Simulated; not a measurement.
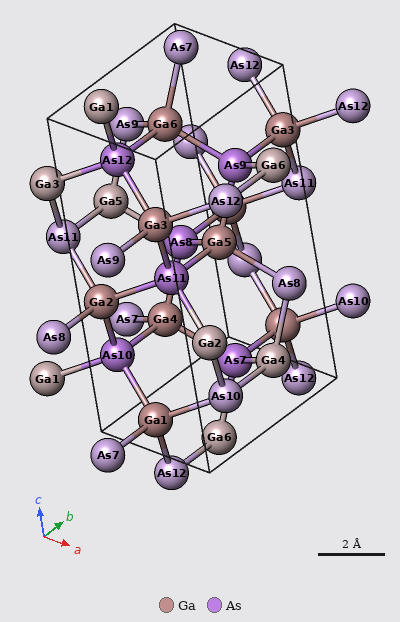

Figure 1. The input geometry of the first run (ball-and-stick view of the cell of the calculation, seen at an oblique angle; neighbours outside the cell are drawn fainter; atoms are numbered from 1 in the order of the input). An atom can appear more than once, as a periodic image. Near neighbours in the periodic cell (some may lie outside the picture): Ga has 4 As at 2.48 to 2.50 Å; As has 4 Ga at 2.48 to 2.50 Å.

# What a change does: single-point calculation on GaAs

System: GaAs (P6₃mc, 12 atoms in the cell).
Method of the first run: DFT, PBE, plane waves, PAW, PAW set soft_1, no spin polarisation.

The structure derives from a Materials Project entry. Text and figures count atoms from 1; the logs count them from 0 in places.

### The input, the first run
```yaml
crystal:
  lattice:
    - [2.0247673884, -3.5069999903, 0.0]
    - [0.0, 0.0, -6.6734502069]
    - [8.0990695538, 7.0139999806, 0.0]
  atoms:
    - { symbol: Ga, position: [0.5555555556, 9.1728e-05, 0.1111111111] }
    - { symbol: Ga, position: [0.2222222222, 9.1728e-05, 0.4444444444] }
    - { symbol: Ga, position: [0.8888888889, 9.1728e-05, 0.7777777778] }
    - { symbol: Ga, position: [0.1111111111, 0.500091728, 0.2222222222] }
    - { symbol: Ga, position: [0.7777777778, 0.500091728, 0.5555555556] }
    - { symbol: Ga, position: [0.4444444444, 0.500091728, 0.8888888889] }
    - { symbol: As, position: [0.5555555556, 0.625908272, 0.1111111111] }
    - { symbol: As, position: [0.2222222222, 0.625908272, 0.4444444444] }
    - { symbol: As, position: [0.8888888889, 0.625908272, 0.7777777778] }
    - { symbol: As, position: [0.1111111111, 0.125908272, 0.2222222222] }
    - { symbol: As, position: [0.7777777778, 0.125908272, 0.5555555556] }
    - { symbol: As, position: [0.4444444444, 0.125908272, 0.8888888889] }
kpoints:
  mp_grid: { grid: [8, 5, 3] }
hamiltonian:
  xc: pbe
  pseudopotentials: { kind: paw, paw: { folder: soft_1 } }
scf:
  occupations: { method: gaussian, width: 0.03 }
  initial_density: { chi_scale: 0.0 }
output:
  forces: true
  eigenvalues: true
  stress: true
```

Command:
```bash
dft run input.yaml --threads 2 --pin off --max-ram 4096MiB --backend cpu --events-out ev --progress --plain --runs-dir out
```

Hardware: 2 threads of Arm Neoverse N1, 98 GiB of memory available, shared host.

### Output, shortened to warnings, some set-up lines, iterations and results (the first run)
```
Warning: crystal.symmetry: narrowed to the stabiliser of the k-point mesh — unitary ops 12 → 6; excluded 6 operations that carry a point of the 8×5×3 mesh (shift [0, 0, 0]) off the mesh (the run samples exactly the mesh kpoints.mp_grid names, as under crystal.symmetry.detect: false, and its converged state has the mesh's symmetry, not the crystal's; ε∞, the Born charges and the force constants of …
Basis set: ecut = 420 eV, 5499 PW (Γ), exchange–correlation on 60×90×144 points (8 copies of the dense FFT grid, shifted against one another)
Symmetry: 6 space group operations
k-points: 39 of 120 (time reversal used)
Initial density: superposition of atomic densities (chi_scale 0, normalization cell)
[...]
SCF iter   1: F=—  HF=-51839.770659 eV  |F-HF|=—  |Δ(HF+E_count)|=         —  Δρ=3.69e-2  dr2=3.73e0  ethr=3.10e-3  ⟨swp⟩=6.0  Hψ=13653  notcnv=0  defer=3
SCF iter   2: F=—  HF=-51839.171097 eV  |F-HF|=—  |Δ(HF+E_count)|=   6.00e-1  Δρ=2.26e-2  dr2=1.08e0  ethr=2.22e-3  ⟨swp⟩=3.0  Hψ=6917  notcnv=0  defer=415
SCF iter   3: F=—  HF=-51839.148418 eV  |F-HF|=—  |Δ(HF+E_count)|=   2.27e-2  Δρ=5.87e-3  dr2=1.12e-1  ethr=6.42e-4  ⟨swp⟩=2.1  Hψ=5881  notcnv=0  defer=259
SCF iter   4: F=—  HF=-51839.077706 eV  |F-HF|=—  |Δ(HF+E_count)|=   7.07e-2  Δρ=2.04e-3  dr2=1.99e-2  ethr=6.67e-5  ⟨swp⟩=3.0  Hψ=7122  notcnv=0  defer=259
SCF iter   5: F=—  HF=-51839.085631 eV  |F-HF|=—  |Δ(HF+E_count)|=   7.93e-3  Δρ=7.52e-4  dr2=1.68e-3  ethr=1.18e-5  ⟨swp⟩=2.0  Hψ=5878  notcnv=0  defer=259
SCF iter   6: F=—  HF=-51839.087259 eV  |F-HF|=—  |Δ(HF+E_count)|=   1.63e-3  Δρ=3.13e-4  dr2=4.14e-4  ethr=1.00e-6  ⟨swp⟩=2.0  Hψ=6875  notcnv=0  defer=259
SCF iter   7: F=—  HF=-51839.088019 eV  |F-HF|=—  |Δ(HF+E_count)|=   7.61e-4  Δρ=6.59e-5  dr2=1.68e-5  ethr=2.47e-7  ⟨swp⟩=2.0  Hψ=6840  notcnv=0  defer=259
SCF iter   8: F=—  HF=-51839.088058 eV  |F-HF|=—  |Δ(HF+E_count)|=   3.88e-5  Δρ=2.39e-5  dr2=1.60e-6  ethr=9.97e-9  ⟨swp⟩=2.0  Hψ=4719  notcnv=0  defer=259
SCF iter   9: F=-51839.088065 eV  HF=-51839.088065 eV  |F-HF|=1.35e-7  |Δ(HF+E_count)|=   6.48e-6  Δρ=4.38e-6  dr2=5.40e-8  ethr=5.95e-11  ⟨swp⟩=8.9  Hψ=19472  notcnv=0
SCF 1 converged in 9 iterations: F = -51839.088065 eV  dr2 = 5.40e-8
SCF converged after 9 iterations
Free energy (F): -51839.088065 eV
Harris-Foulkes:  -51839.088065 eV  (|F-HF|=1.35e-7)
Internal energy: -51839.088065 eV  (E = F + TS)
E sigma→0 (E₀):  -51839.088065 eV
Entropy (-TS):   -0.000000 eV (-0.000 meV/atom)
Fermi energy:    7.483477 eV
--- Per-component energies (eV) ---
  E_band       = -2004.969362
  E_kinetic    = 1252.017571
  E_local      = -22407.991136  (includes V_loc(G=0)·N_el)
  E_nonlocal   = -2918.375737
  E_hartree    = 12979.482845
  E_xc         = -800.037399
  E_vxc        = -775.226181  (∫ρ·V_xc dr)
  E_paw        = -24028.901388  (= ΣΔE_a)
  E_vpaw       = -3114.363807  (= ΣTr[D̂ρ^β])
  E_aug_tail   = -0.001285  (compensation charges beyond the density's cutoff)
  E_ewald      = -15915.281536
  E_smearing   = -0.000000  (= −TS)
  E_closure    = -0.000000  (closes the sum)
  Σ components = -51839.088065   (vs F -51839.088065, Δ=0.00e0)
--- Forces (eV/Å), atoms counted from 1 ---
  atom   1  Ga    -0.00042362    -0.00019179     0.00235493
  atom   2  Ga    -0.00042362    -0.00019179     0.00235493
  atom   3  Ga    -0.00042362    -0.00019179     0.00235493
  atom   4  Ga     0.00042362     0.00019179     0.00235493
  atom   5  Ga     0.00042362     0.00019179     0.00235493
  atom   6  Ga     0.00042362     0.00019179     0.00235493
  atom   7  As    -0.00009161     0.00016240    -0.00235744
  atom   8  As    -0.00009161     0.00016240    -0.00235744
  atom   9  As    -0.00009161     0.00016240    -0.00235744
  atom  10  As     0.00009161    -0.00016240    -0.00235744
  atom  11  As     0.00009161    -0.00016240    -0.00235744
  atom  12  As     0.00009161    -0.00016240    -0.00235744
  max |Σ_I F_I| component: 1.50e-5 eV/Å
--- Stress (GPa, compression-positive) ---
        0.010265      -0.011123       0.000000
       -0.011123       0.026220      -0.000000
        0.000000       0.000000       0.020136
  P = ⅓ Tr σ = 0.0189 GPa (0.189 kbar)
```

For the second run the input was changed thus:
```diff
+basis:
+  ecutwfc: 420
-  initial_density: { chi_scale: 0.0 }
```

Predict how the results change.

The energy doesn't change within 0.01 meV per atom. The number of SCF iterations is the same.

### Output, shortened to warnings, some set-up lines, iterations and results (the second run)
```
Warning: crystal.symmetry: narrowed to the stabiliser of the k-point mesh — unitary ops 12 → 6; excluded 6 operations that carry a point of the 8×5×3 mesh (shift [0, 0, 0]) off the mesh (the run samples exactly the mesh kpoints.mp_grid names, as under crystal.symmetry.detect: false, and its converged state has the mesh's symmetry, not the crystal's; ε∞, the Born charges and the force constants of …
Basis set: ecut = 420 eV, 5499 PW (Γ), exchange–correlation on 60×90×144 points (8 copies of the dense FFT grid, shifted against one another)
Symmetry: 6 space group operations
k-points: 39 of 120 (time reversal used)
Initial density: superposition of atomic densities (chi_scale 0.1, normalization cell, long waves kept (reshape's long-wave potential 0.00 eV rms))
[...]
SCF iter   1: F=—  HF=-51839.594948 eV  |F-HF|=—  |Δ(HF+E_count)|=         —  Δρ=4.23e-2  dr2=2.80e0  ethr=3.10e-3  ⟨swp⟩=6.1  Hψ=13217  notcnv=0  defer=2
SCF iter   2: F=—  HF=-51839.265874 eV  |F-HF|=—  |Δ(HF+E_count)|=   3.29e-1  Δρ=2.29e-2  dr2=9.93e-1  ethr=1.67e-3  ⟨swp⟩=2.0  Hψ=4807  notcnv=0  defer=419
SCF iter   3: F=—  HF=-51839.108715 eV  |F-HF|=—  |Δ(HF+E_count)|=   1.57e-1  Δρ=3.66e-3  dr2=4.49e-2  ethr=5.91e-4  ⟨swp⟩=3.0  Hψ=5868  notcnv=0  defer=263
SCF iter   4: F=—  HF=-51839.076071 eV  |F-HF|=—  |Δ(HF+E_count)|=   3.26e-2  Δρ=1.99e-3  dr2=1.21e-2  ethr=2.67e-5  ⟨swp⟩=2.0  Hψ=5870  notcnv=0  defer=263
SCF iter   5: F=—  HF=-51839.086853 eV  |F-HF|=—  |Δ(HF+E_count)|=   1.08e-2  Δρ=5.83e-4  dr2=1.00e-3  ethr=7.18e-6  ⟨swp⟩=2.0  Hψ=4699  notcnv=0  defer=263
SCF iter   6: F=—  HF=-51839.087982 eV  |F-HF|=—  |Δ(HF+E_count)|=   1.13e-3  Δρ=1.07e-4  dr2=3.92e-5  ethr=5.98e-7  ⟨swp⟩=2.0  Hψ=6876  notcnv=0  defer=263
SCF iter   7: F=—  HF=-51839.088048 eV  |F-HF|=—  |Δ(HF+E_count)|=   6.63e-5  Δρ=6.35e-5  dr2=7.88e-6  ethr=2.34e-8  ⟨swp⟩=2.0  Hψ=6933  notcnv=0  defer=263
SCF iter   8: F=—  HF=-51839.088062 eV  |F-HF|=—  |Δ(HF+E_count)|=   1.35e-5  Δρ=2.18e-5  dr2=1.18e-6  ethr=4.69e-9  ⟨swp⟩=2.0  Hψ=6819  notcnv=0  defer=263
SCF iter   9: F=-51839.088065 eV  HF=-51839.088065 eV  |F-HF|=8.99e-8  |Δ(HF+E_count)|=   3.03e-6  Δρ=3.10e-6  dr2=3.68e-8  ethr=5.95e-11  ⟨swp⟩=8.8  Hψ=17296  notcnv=0
SCF 1 converged in 9 iterations: F = -51839.088065 eV  dr2 = 3.68e-8
SCF converged after 9 iterations
Free energy (F): -51839.088065 eV
Harris-Foulkes:  -51839.088065 eV  (|F-HF|=8.99e-8)
Internal energy: -51839.088065 eV  (E = F + TS)
E sigma→0 (E₀):  -51839.088065 eV
Entropy (-TS):   -0.000000 eV (-0.000 meV/atom)
Fermi energy:    7.483477 eV
--- Per-component energies (eV) ---
  E_band       = -2004.963413
  E_kinetic    = 1252.017981
  E_local      = -22407.987649  (includes V_loc(G=0)·N_el)
  E_nonlocal   = -2918.375339
  E_hartree    = 12979.478629
  E_xc         = -800.037654
  E_vxc        = -775.226507  (∫ρ·V_xc dr)
  E_paw        = -24028.901212  (= ΣΔE_a)
  E_vpaw       = -3114.355199  (= ΣTr[D̂ρ^β])
  E_aug_tail   = -0.001285  (compensation charges beyond the density's cutoff)
  E_ewald      = -15915.281536
  E_smearing   = -0.000000  (= −TS)
  E_closure    = -0.000000  (closes the sum)
  Σ components = -51839.088065   (vs F -51839.088065, Δ=0.00e0)
--- Forces (eV/Å), atoms counted from 1 ---
  atom   1  Ga    -0.00042341    -0.00019196     0.00235312
  atom   2  Ga    -0.00042341    -0.00019196     0.00235312
  atom   3  Ga    -0.00042341    -0.00019196     0.00235312
  atom   4  Ga     0.00042341     0.00019196     0.00235312
  atom   5  Ga     0.00042341     0.00019196     0.00235312
  atom   6  Ga     0.00042341     0.00019196     0.00235312
  atom   7  As    -0.00009172     0.00016219    -0.00235962
  atom   8  As    -0.00009172     0.00016219    -0.00235962
  atom   9  As    -0.00009172     0.00016219    -0.00235962
  atom  10  As     0.00009172    -0.00016219    -0.00235962
  atom  11  As     0.00009172    -0.00016219    -0.00235962
  atom  12  As     0.00009172    -0.00016219    -0.00235962
  max |Σ_I F_I| component: 3.90e-5 eV/Å
--- Stress (GPa, compression-positive) ---
        0.010269      -0.011123       0.000000
       -0.011123       0.026225       0.000000
        0.000000       0.000000       0.020152
  P = ⅓ Tr σ = 0.0189 GPa (0.189 kbar)
```

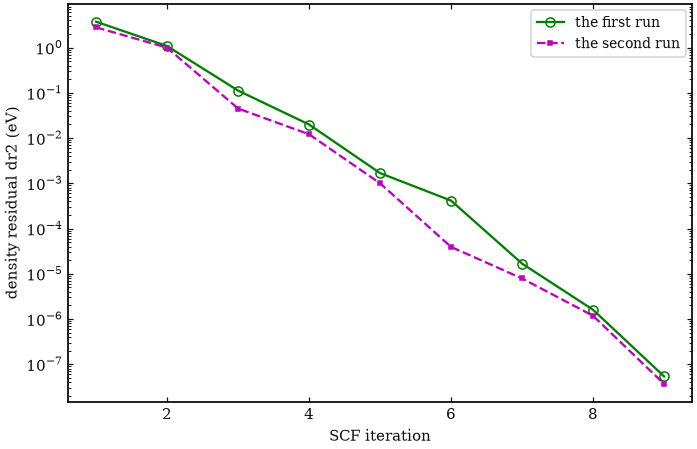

Figure 2. Convergence of the two runs: density residual dr2 against the SCF iteration. The first run takes 9 iterations in all, and the second run takes 9.

### The two runs side by side

| quantity | the first run | the second run |
| --- | --- | --- |
| outcome | converged | converged |
| free energy per atom (eV) | −4319.9240 | −4319.9240 |
| gap on the mesh (eV) | 0.18 | 0.18 |
| pressure (GPa) | 0.02 | 0.02 |
| largest force (eV/Å) | 0.002 | 0.002 |
| SCF iterations | 9 | 9 |
| irreducible k-points | 39 | 39 |
| plane waves at Γ | 5499 | 5499 |
| wall time (shared host) | 2 min | 2 min |

For both runs: Warnings: the k-point mesh lowers the symmetry that the run can use.
